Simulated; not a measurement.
# WS2: Zr on a W site, part 2 of 3

Aim: put Zr on a W site into a supercell of WS2, relax it, and see where its spin, its levels and any extra charge sit.

DFT PBE, scalar-relativistic, plane waves, PAW. Earlier steps stand in the parts before.

### Step 4. The neutral defect

The COD entry's cell or inner coordinates are ideal or old and differ from later refinements, so a difference from it is no clean test against experiment.

input.yaml

```yaml
crystal:
  lattice:
    - [9.54, 0.0, 0.0]
    - [-4.77, 8.261882, 0.0]
    - [0.0, 0.0, 12.5]
  atoms:
    - { symbol: Zr, position: [0.1106946535, 0.2220178758, 0.2498346463], spin: 0.2 }
    - { symbol: W, position: [0.1125913997, 0.5590521514, 0.2499062865] }
    - { symbol: W, position: [0.1126408038, 0.8870123428, 0.2498850394] }
    - { symbol: W, position: [0.4457408787, 0.2200942435, 0.2498863808] }
    - { symbol: W, position: [0.4457655608, 0.5589782144, 0.2498879734] }
    - { symbol: W, position: [0.4440426903, 0.8886804412, 0.2499043977] }
    - { symbol: W, position: [0.7736162898, 0.2200252273, 0.2498776201] }
    - { symbol: W, position: [0.7773716126, 0.5553358815, 0.2499327646] }
    - { symbol: W, position: [0.7737453681, 0.8869795373, 0.2499008867] }
    - { symbol: W, position: [0.2220992498, 0.1110170912, 0.7497735426] }
    - { symbol: W, position: [0.2221015518, 0.4444967294, 0.7497601444] }
    - { symbol: W, position: [0.2220763672, 0.7777371114, 0.7497596478] }
    - { symbol: W, position: [0.5553849757, 0.1110320127, 0.7497726887] }
    - { symbol: W, position: [0.5552914107, 0.4443405814, 0.7497546068] }
    - { symbol: W, position: [0.5553877325, 0.7777527054, 0.7497507905] }
    - { symbol: W, position: [0.8886030904, 0.1110145386, 0.7497557692] }
    - { symbol: W, position: [0.8887718404, 0.4443435095, 0.7497544088] }
    - { symbol: W, position: [0.888788926, 0.7778592614, 0.7497503767] }
    - { symbol: S, position: [0.1109340316, 0.2221711199, 0.6243733667] }
    - { symbol: S, position: [0.111005129, 0.5555196349, 0.6243677078] }
    - { symbol: S, position: [0.1110088408, 0.8888960787, 0.6243784584] }
    - { symbol: S, position: [0.4442175659, 0.2220965273, 0.6243871774] }
    - { symbol: S, position: [0.4442171866, 0.5555021506, 0.6243778529] }
    - { symbol: S, position: [0.4442807111, 0.8888392863, 0.6243728514] }
    - { symbol: S, position: [0.7775797859, 0.2220999753, 0.6243706385] }
    - { symbol: S, position: [0.777638778, 0.5555207167, 0.6244384807] }
    - { symbol: S, position: [0.7776133884, 0.8889126082, 0.6243681942] }
    - { symbol: S, position: [0.2276608207, 0.1051164041, 0.1221219843], spin: 0.2 }
    - { symbol: S, position: [0.2276040537, 0.4559641098, 0.1221439915], spin: 0.2 }
    - { symbol: S, position: [0.2227098403, 0.7780628342, 0.1242032739] }
    - { symbol: S, position: [0.5546169735, 0.1099849189, 0.1241427855] }
    - { symbol: S, position: [0.5545797481, 0.443939968, 0.1254139096] }
    - { symbol: S, position: [0.5547557849, 0.77796613, 0.1242061164] }
    - { symbol: S, position: [0.8767610668, 0.1050371912, 0.1221501474], spin: 0.2 }
    - { symbol: S, position: [0.8887261072, 0.443951153, 0.1254277577] }
    - { symbol: S, position: [0.8888050893, 0.7781515738, 0.1254406766] }
    - { symbol: S, position: [0.1109242214, 0.2221748225, 0.8751617807] }
    - { symbol: S, position: [0.1110067098, 0.5555278436, 0.8751601005] }
    - { symbol: S, position: [0.1109961841, 0.8888855995, 0.8751699464] }
    - { symbol: S, position: [0.4442277407, 0.222118812, 0.8751731555] }
    - { symbol: S, position: [0.4442301589, 0.5555226717, 0.8751465038] }
    - { symbol: S, position: [0.4442803276, 0.8888225274, 0.8751675544] }
    - { symbol: S, position: [0.7776045382, 0.2221129243, 0.8751723828] }
    - { symbol: S, position: [0.7776472669, 0.5555364461, 0.8750701972] }
    - { symbol: S, position: [0.7776082059, 0.8889108817, 0.8751515607] }
    - { symbol: S, position: [0.2276101307, 0.1051215871, 0.3776005268], spin: 0.2 }
    - { symbol: S, position: [0.2275746093, 0.455839616, 0.3775897134], spin: 0.2 }
    - { symbol: S, position: [0.2227225334, 0.7780822017, 0.3756270675] }
    - { symbol: S, position: [0.5546436351, 0.109981786, 0.3756138785] }
    - { symbol: S, position: [0.5545309755, 0.4439037329, 0.3744064205] }
    - { symbol: S, position: [0.5546988605, 0.7779484951, 0.3756218521] }
    - { symbol: S, position: [0.8767640423, 0.1050822363, 0.3775884869], spin: 0.2 }
    - { symbol: S, position: [0.8887369788, 0.4438954568, 0.3743789044] }
    - { symbol: S, position: [0.8888315121, 0.7781929749, 0.3743771109] }
magnetization:
  spin_polarized: true
basis:
  ecutwfc: 420
  fft_grid_basis: typed
kpoints:
  mp_grid: { grid: [3, 3, 1] }
hamiltonian:
  xc: pbe
  pseudopotentials: { kind: paw }
scf:
  occupations: { method: gaussian, width: 0.05 }
output:
  forces: true
  stress: false
  eigenvalues: true
  bader: true
  write_density: true
  volumetric_format: npy
  populations: true
```

Launch:

```bash
dft run input.yaml --threads 8 --pin off --max-ram 16384MiB --backend cpu --events-out ev --progress --plain --runs-dir out
```

Standard output:

```text
Warning: RAYON_NUM_THREADS=8 ignored (pool sized by the plan → 8); use --threads N
Engine: dft, x86_64-unknown-linux-gnu
Pseudopotentials: kind: paw
Pseudopotential: Zr, paw, valence charge 12, recommended cutoff 420 eV (normal), Zr.paw
Pseudopotential: W, paw, valence charge 14, recommended cutoff 420 eV (normal), W.paw
Pseudopotential: S, paw, valence charge 6, recommended cutoff 420 eV (normal), S.paw
Functional definition: PBE
  parameter kappa = 0.804
  parameter beta = 0.06672455060314922
  exchange = pbe_x(kappa = kappa, mu = beta*pi^2/3)
  correlation = pbe_c(beta = beta)
Crystal: 54 atoms, lattice volume = 985.229 Å³
Basis set: ecut = 420 eV, 19181 PW (Γ), exchange–correlation on 128×128×180 points (8 copies of the dense FFT grid, shifted against one another)
Bands: 288, of which v1, the nominal top of the filled ones, is band 233 counted from 1 (232 counted from 0)
Symmetry: 1 space group operations
Space group: P1 (ITA 1), of the structure as read, at distance tolerance 1.0e-4 Å
Magnetic group: BNS 1.1 (UNI 1), of the structure as read, at distance tolerance 1.0e-4 Å
k-points: 5 of 9 (time reversal used)
Non-local potential: Zr, projectors of the file, l = 0: 3, l = 1: 2, l = 2: 2, l = 3: 2
Non-local potential: W, projectors of the file, l = 0: 3, l = 1: 2, l = 2: 2, l = 3: 1
Non-local potential: S, projectors of the file, l = 0: 2, l = 1: 2, l = 2: 2
PAW form: soft (Blöchl's): semilocal exchange-correlation on the pseudo side does not see the compensation charge
PAW one-centre angular grid: Zr, 590 points (default); XC on 64 Gauss nodes
PAW one-centre angular grid: W, 590 points (default); XC on 64 Gauss nodes
PAW one-centre angular grid: S, 110 points (default); XC on 64 Gauss nodes
Starting moments: Σ|m| = 1.4 μB on 7 of 54 sites
Initial wavefunctions: pseudopotential atomic-orbital guess
Functional: x = pbe(κ = 0.804, μ = 0.2195149727645171), c = pbe(β = 0.06672455060314922)
SCF iter   1: F=—  HF=-213256.678652 eV  |F-HF|=—  |Δ(HF+E_count)|=         —  Δρ=2.89e-2 (↑2.77e-2 ↓2.89e-2)  dr2=1.02e2  dr2_m=4.55e-2  M=0.000 μB ∫|m|=0.128 μB  β_m=0.30  ethr=3.10e-3  ⟨swp⟩=6.0  Hψ=11980  notcnv=0  defer=16
Mixer restart at iter 1: flushing history
preconditioner: auto → Resta (q_TF=auto, 2.408 Å⁻¹)  ε∞=7.0  [insulator: Δε(μ)=0.363 eV  Ē_g=8.654 eV  σ=0.050 eV  W_gap=1.00  n_scr=236 (ndim 8)  ℏωp=21.2 eV  f_vac=0.004  D(μ)=0.00/eV (n_scr^D=0)  ε∞_Penn≈7.0]
spin=Collinear: Resta preconditioning applied to the charge; magnetization (m = ρ↑ − ρ↓) channel mixes plain (no charge-response kernel on spin).
SCF iter   2: F=—  HF=-213248.685210 eV  |F-HF|=—  |Δ(HF+E_count)|=    7.99e0  Δρ=1.81e-2 (↑1.71e-2 ↓1.81e-2)  dr2=3.89e1  dr2_m=2.29e-2  M=0.000 μB ∫|m|=0.104 μB  β_m=0.50  ethr=3.10e-3  ⟨swp⟩=3.0  Hψ=5101  notcnv=0  defer=479
[... 10 lines left out ...]
SCF iter  13: F=—  HF=-213244.575936 eV  |F-HF|=—  |Δ(HF+E_count)|=   4.86e-7  Δρ=1.56e-6 (↑1.55e-6 ↓1.56e-6)  dr2=1.93e-7  dr2_m=6.16e-12  M=-0.000 μB ∫|m|=0.000 μB  β_m=0.80  ethr=3.23e-10  ⟨swp⟩=2.0  Hψ=4128  notcnv=0  defer=480
SCF iter  14: F=—  HF=-213244.575937 eV  |F-HF|=—  |Δ(HF+E_count)|=   1.83e-7  Δρ=1.12e-6 (↑1.12e-6 ↓1.11e-6)  dr2=1.41e-7  dr2_m=1.44e-12  M=-0.000 μB ∫|m|=0.000 μB  β_m=0.69  ethr=4.14e-11  ⟨swp⟩=2.0  Hψ=4428  notcnv=0  defer=480
SCF iter  15: F=-213244.575937 eV  HF=-213244.575937 eV  |F-HF|=3.70e-9  |Δ(HF+E_count)|=   2.25e-8  Δρ=2.94e-7 (↑2.94e-7 ↓2.92e-7)  dr2=8.60e-9  dr2_m=3.03e-13  M=-0.000 μB ∫|m|=0.000 μB  ethr=2.15e-11  ⟨swp⟩=9.8  Hψ=14457  notcnv=0
SCF 1 converged in 15 iterations: F = -213244.575937 eV  dr2 = 8.60e-9
WARN: the starting moments were not kept: the SCF closed with an absolute magnetisation of 3.7e-6 μB, where they sum to 1.4 μB in size (7 sites). That is at most 0.1 of that sum. Measured as dr2_m measures the in/out step, that magnetisation stands 2.2e-13 eV from none, at or under the dr2_threshold of 1.0e-7 eV: it is no larger than a step whose dr2_m would equal this threshold. The system may hold no moment; this SCF shows only that its start led to no more than that. To try another start: raise the starting moments (crystal.atoms[].spin, magnetization.per_species, magnetization.initial_magnetization, or on a non-collinear deck that types none of these the spinor_matrix: blocks that start its atoms; where the total moment is fixed, keep their sum and leave initial_magnetization as it is; typed ones take the place of any that the run laid by itself, positive ones on a crystal's lanthanoids without a Hubbard term where scf.initial_density.shell_occupations: [] is typed) or, if the notice of its spin-set hold's release reads "site moments contracting" or "site moments show no strong build", lengthen the hold (scf.mixing.spin_hold: { on: { confirm: 4 } }). Each may lead to a state that holds a moment. A second SCF, from the converged charge density, with the starting moments and any scf.initial_density.shell_occupations laid on it anew, would have followed, and was not run: the deck does not ask for one (magnetization.retry_lost_moments is false, the default). To let it run, set magnetization.retry_lost_moments: true and run the deck again, where that key's refused combinations let it; where memory then withholds it, that run's warning says so.
SCF converged after 15 iterations
Magnetization: -0.0000 μB (233.0000 up, 233.0000 down)
Absolute magnetization: 0.0000 μB (∫|ρ↑−ρ↓|, with the PAW one-centre terms)
Spin contamination: 0.0000 ħ² per cell (⟨S²⟩ above its minimum at these occupations)
Per-site moments (μB) at R_I (Å): [(-2.375176619234971e-7, 1.033875576590223), (-1.0676231809437643e-7, 0.9885426080094114), (-9.607291688808258e-8, 0.9884905405518007), (-1.0020518236664067e-7, 0.9886148765486327), (-9.69158072402648e-8, 0.9884115441504149), (4.462160585123257e-8, 0.9944689737263306), (-1.028660204922261e-7, 0.9885566787110927), (9.547931330407578e-8, 0.9941460662586581), (-8.416716129937017e-8, 0.9884593376544056), (2.2523947842540688e-8, 0.9954993735004574), (2.136429641052658e-8, 0.9954788015256683), (2.813863864098709e-8, 0.9957237722082423), (2.72927888992733e-8, 0.99573730623368), (4.870906379138151e-9, 0.9957618704744663), (3.266345321623663e-8, 0.9956662779161215), (1.798505108594241e-8, 0.9954609698591882), (1.1457486898774985e-8, 0.9957611928856807), (7.680653095227134e-9, 0.9957143651277789), (4.882616855784039e-9, 0.9960372351438542), (8.284230554301047e-10, 0.9955223355007814), (2.1471358924085495e-9, 0.995535544333626), (2.4700802434777424e-10, 0.9954993735004574), (1.673887119544053e-9, 0.9954788015256683), (-1.2631143753139228e-9, 0.9956662779161215), (1.6192615733171258e-9, 0.9954704307187261), (5.303422436773241e-9, 0.9957611928856807), (1.2847565098813304e-9, 0.9954609698591882), (-5.063436430292111e-9, 0.9934403558964071), (-2.6684267658712727e-9, 0.9934880635886197), (5.15044672034139e-9, 0.9884905405518007), (3.5509257888440427e-9, 0.9886148765486327), (-9.18758494969614e-9, 0.9943518597554615), (1.2729178133922778e-9, 0.9884115441504149), (-4.337076292491797e-9, 0.9933435347512589), (-7.300804731328608e-9, 0.9941687667095295), (-1.0908888320393716e-8, 0.9943247496245202), (1.866907216261943e-9, 0.9960614804249484), (5.007603457799611e-12, 0.9955646900536804), (1.5943947060142778e-9, 0.9955671235439427), (-8.010835943447273e-10, 0.9955701122117816), (-3.5652378913962474e-10, 0.995526031601533), (-3.3937058139131127e-9, 0.995753836142276), (1.1225188157162608e-9, 0.9955452951973175), (6.153952770608001e-9, 0.9957795058404467), (4.3632011800741456e-10, 0.9954929563246266), (-5.1156543417771745e-9, 0.993345417057418), (-1.6730686326441296e-9, 0.9934537899677552), (5.893173864947071e-9, 0.9886525452618232), (7.779418729255981e-10, 0.9885566787110927), (-8.068293098684982e-9, 0.9943283401442412), (1.0540196126739504e-9, 0.9885424600273912), (-1.109585807785075e-9, 0.9932443900364959), (-6.856753581239448e-9, 0.9941460662586581), (-1.1372214110464534e-8, 0.9942736255235798)]
Free energy (F): -213244.575937 eV
Harris-Foulkes:  -213244.575937 eV  (|F-HF|=3.70e-9)
Internal energy: -213244.570753 eV  (E = F + TS)
E sigma→0 (E₀):  -213244.573345 eV
Entropy (-TS):   -0.005184 eV (-0.096 meV/atom)
Fermi energy:    10.919064 eV
--- Per-component energies (eV) ---
  E_band       = -3457.443860
  E_kinetic    = 11884.807094
  E_local      = -32142.535045  (includes V_loc(G=0)·N_el)
  E_nonlocal   = 1110.043673
  E_hartree    = 12752.234193
  E_xc         = -8217.347779
  E_vxc        = -7427.908239  (∫ρ·V_xc dr)
  E_paw        = -170127.534764  (= ΣΔE_a)
  E_vpaw       = -2386.326056  (= ΣTr[D̂ρ^β])
  E_aug_tail   = -0.000991  (compensation charges beyond the density's cutoff)
  E_ewald      = -28504.237134
  E_smearing   = -0.005184  (= −TS)
  E_closure    = 0.000000  (closes the sum)
  Σ components = -213244.575937   (vs F -213244.575937, Δ=0.00e0)
--- Forces (eV/Å), atoms counted from 1 ---
  atom   1  Zr    -0.00557993     0.00230252     0.00249582
  atom   2  W      0.00222836     0.01766450     0.00013396
  atom   3  W      0.02013582    -0.01646520     0.00308990
  atom   4  W      0.02164233    -0.00706668     0.00083691
  atom   5  W      0.00034698     0.01720813     0.00338991
  atom   6  W      0.00171359    -0.00332541    -0.00210171
  atom   7  W     -0.01803551    -0.00065383    -0.00155468
  atom   8  W     -0.00434726     0.00117538    -0.00354810
  atom   9  W     -0.01729695    -0.02170647     0.00236556
  atom  10  W     -0.00209283     0.00038243     0.00172958
  atom  11  W     -0.00128279    -0.00351099     0.00253007
  atom  12  W      0.00137184     0.00223908     0.00356704
  atom  13  W     -0.00346946    -0.00126268     0.00258507
  atom  14  W     -0.00304543    -0.00085529     0.00395041
  atom  15  W     -0.00127069    -0.00174161     0.00378335
  atom  16  W      0.00533668     0.00331762     0.00350384
  atom  17  W      0.00562873    -0.00272797     0.00331591
  atom  18  W     -0.00040058     0.00191065     0.00398589
  atom  19  S      0.00052845     0.00015801     0.00216879
  atom  20  S      0.00095175     0.00037447     0.00024962
  atom  21  S      0.00176072     0.00177004    -0.00092311
  atom  22  S      0.00052713    -0.00101771    -0.00075130
  atom  23  S     -0.00030059     0.00178148    -0.00160998
  atom  24  S     -0.00078046     0.00042506     0.00116713
  atom  25  S     -0.00033439     0.00002685    -0.00022599
  atom  26  S     -0.00246352    -0.00051717    -0.00112699
  atom  27  S     -0.00164846    -0.00086665    -0.00169219
  atom  28  S      0.00736055    -0.00628559     0.00471413
  atom  29  S      0.00323257     0.00868082     0.00672798
  atom  30  S      0.00399445     0.00024804     0.00569977
  atom  31  S      0.00337511    -0.00410246     0.01298760
  atom  32  S      0.00247891     0.00317270    -0.00139280
  atom  33  S     -0.00964478     0.00564384     0.00573208
  atom  34  S     -0.00844208    -0.00216219     0.00276473
  atom  35  S      0.00005612    -0.00001523    -0.00264444
  atom  36  S     -0.00305817    -0.00335589    -0.00536100
  atom  37  S      0.00033273     0.00039774    -0.00309527
  atom  38  S      0.00063289    -0.00056622    -0.00175929
  atom  39  S      0.00168250     0.00089016    -0.00276090
  atom  40  S      0.00081711    -0.00110648    -0.00294808
  atom  41  S     -0.00000095     0.00060069    -0.00017856
  atom  42  S     -0.00083178     0.00039574    -0.00354152
  atom  43  S     -0.00099998    -0.00006980    -0.00258417
  atom  44  S     -0.00253351    -0.00146959     0.00106751
  atom  45  S     -0.00109618    -0.00133421    -0.00052790
  atom  46  S      0.00868772    -0.00394302    -0.00376318
  atom  47  S      0.00057400     0.01328383    -0.00528989
  atom  48  S      0.00204503    -0.00111045    -0.01255480
  atom  49  S     -0.00003523    -0.00145553    -0.01089415
  atom  50  S      0.00247369     0.00380041    -0.00186500
  atom  51  S     -0.00378068     0.00556996    -0.01262281
  atom  52  S     -0.00231674    -0.00236321    -0.00332739
  atom  53  S     -0.00193387     0.00112469     0.00233923
  atom  54  S     -0.00288593    -0.00349517     0.00376321
  max |Σ_I F_I| component: 7.85e-6 eV/Å
--- Band table (eV; the first three rows and the last of 10) ---
[... 4 lines left out ...]
--- Löwdin populations: 54 sites ---
  site symbol       q [e]    m [muB]
     0     Zr     11.6845    -0.0000
     1      W     13.5163    -0.0000
     2      W     13.5165    -0.0000
     3      W     13.5165    -0.0000
     4      W     13.5163    -0.0000
     5      W     13.5345     0.0000
     6      W     13.5164    -0.0000
     7      W     13.5310     0.0000
     8      W     13.5165    -0.0000
     9      W     13.5267     0.0000
    10      W     13.5267     0.0000
    11      W     13.5279     0.0000
    12      W     13.5279     0.0000
    13      W     13.5260     0.0000
    14      W     13.5279     0.0000
    15      W     13.5267     0.0000
    16      W     13.5261     0.0000
    17      W     13.5261     0.0000
    18      S      6.1044     0.0000
    19      S      6.1050    -0.0000
    20      S      6.1049    -0.0000
    21      S      6.1050    -0.0000
    22      S      6.1050    -0.0000
    23      S      6.1072    -0.0000
    24      S      6.1050    -0.0000
    25      S      6.1085     0.0000
    26      S      6.1050    -0.0000
    27      S      6.1648    -0.0000
    28      S      6.1650    -0.0000
    29      S      6.1012     0.0000
    30      S      6.1014    -0.0000
    31      S      6.1249    -0.0000
    32      S      6.1013    -0.0000
    33      S      6.1648    -0.0000
    34      S      6.1249    -0.0000
    35      S      6.1249    -0.0000
    36      S      6.1045    -0.0000
    37      S      6.1050    -0.0000
    38      S      6.1051    -0.0000
    39      S      6.1051    -0.0000
    40      S      6.1051    -0.0000
    41      S      6.1073    -0.0000
    42      S      6.1051    -0.0000
    43      S      6.1085     0.0000
    44      S      6.1050    -0.0000
    45      S      6.1647    -0.0000
    46      S      6.1649    -0.0000
    47      S      6.1014     0.0000
    48      S      6.1012    -0.0000
    49      S      6.1251    -0.0000
    50      S      6.1015    -0.0000
    51      S      6.1647    -0.0000
    52      S      6.1249    -0.0000
    53      S      6.1250    -0.0000
  spilling = 0.008932 (of n_electrons = 466.000000)
--- Bader charges: 54 sites ---
  site symbol  charge [e]  shift [e]    m [muB]
     0     Zr      1.7788     0.0013     0.0000
     1      W      1.3685     0.0049     0.0000
     2      W      1.3683     0.0050     0.0000
     3      W      1.3682     0.0049     0.0000
     4      W      1.3683     0.0049     0.0000
     5      W      1.3703     0.0050     0.0000
     6      W      1.3683     0.0049     0.0000
     7      W      1.3842     0.0050     0.0000
     8      W      1.3684     0.0050     0.0000
     9      W      1.3827     0.0049     0.0000
    10      W      1.3827     0.0049     0.0000
    11      W      1.3812     0.0049     0.0000
    12      W      1.3812     0.0049     0.0000
    13      W      1.3830     0.0049     0.0000
    14      W      1.3813     0.0049     0.0000
    15      W      1.3827     0.0049     0.0000
    16      W      1.3829     0.0049     0.0000
    17      W      1.3830     0.0049     0.0000
    18      S     -0.6772     0.0024     0.0000
    19      S     -0.6794     0.0024     0.0000
    20      S     -0.6794     0.0024     0.0000
    21      S     -0.6794     0.0024     0.0000
    22      S     -0.6794     0.0024     0.0000
    23      S     -0.6814     0.0024     0.0000
    24      S     -0.6794     0.0024     0.0000
    25      S     -0.6820     0.0024     0.0000
    26      S     -0.6794     0.0024     0.0000
    27      S     -0.7731     0.0019     0.0000
    28      S     -0.7732     0.0019     0.0000
    29      S     -0.6828     0.0025     0.0000
    30      S     -0.6826     0.0025     0.0000
    31      S     -0.7025     0.0024     0.0000
    32      S     -0.6828     0.0025     0.0000
    33      S     -0.7732     0.0019     0.0000
    34      S     -0.7025     0.0024     0.0000
    35      S     -0.7025     0.0024     0.0000
    36      S     -0.6772     0.0024     0.0000
    37      S     -0.6794     0.0024     0.0000
    38      S     -0.6793     0.0024     0.0000
    39      S     -0.6794     0.0024     0.0000
    40      S     -0.6793     0.0024     0.0000
    41      S     -0.6814     0.0024     0.0000
    42      S     -0.6793     0.0024     0.0000
    43      S     -0.6820     0.0024     0.0000
    44      S     -0.6793     0.0024     0.0000
    45      S     -0.7731     0.0019     0.0000
    46      S     -0.7732     0.0019     0.0000
    47      S     -0.6827     0.0025     0.0000
    48      S     -0.6827     0.0025     0.0000
    49      S     -0.7025     0.0024     0.0000
    50      S     -0.6827     0.0025     0.0000
    51      S     -0.7730     0.0019     0.0000
    52      S     -0.7026     0.0024     0.0000
    53      S     -0.7026     0.0024     0.0000
  estimated error of the sums over rays = 4.7e-4 e
```

Wall time 3.6 min (8 threads of Intel Xeon Platinum 8259CL at 2.50GHz (Skylake/Cascade Lake), shared host); peak memory 9.8 GiB.

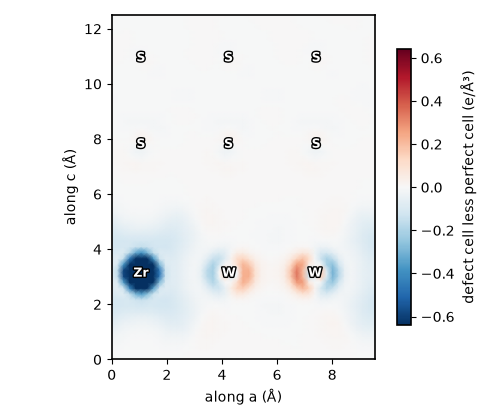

Density of the defect cell less that of the perfect one in a lattice plane of the grid's cell (edges 9.54 and 12.50 Å, at 0.220 of the third edge), which holds Zr and W and S; moved atoms show as pairs of gain and loss.

[end of part 2 of 3]
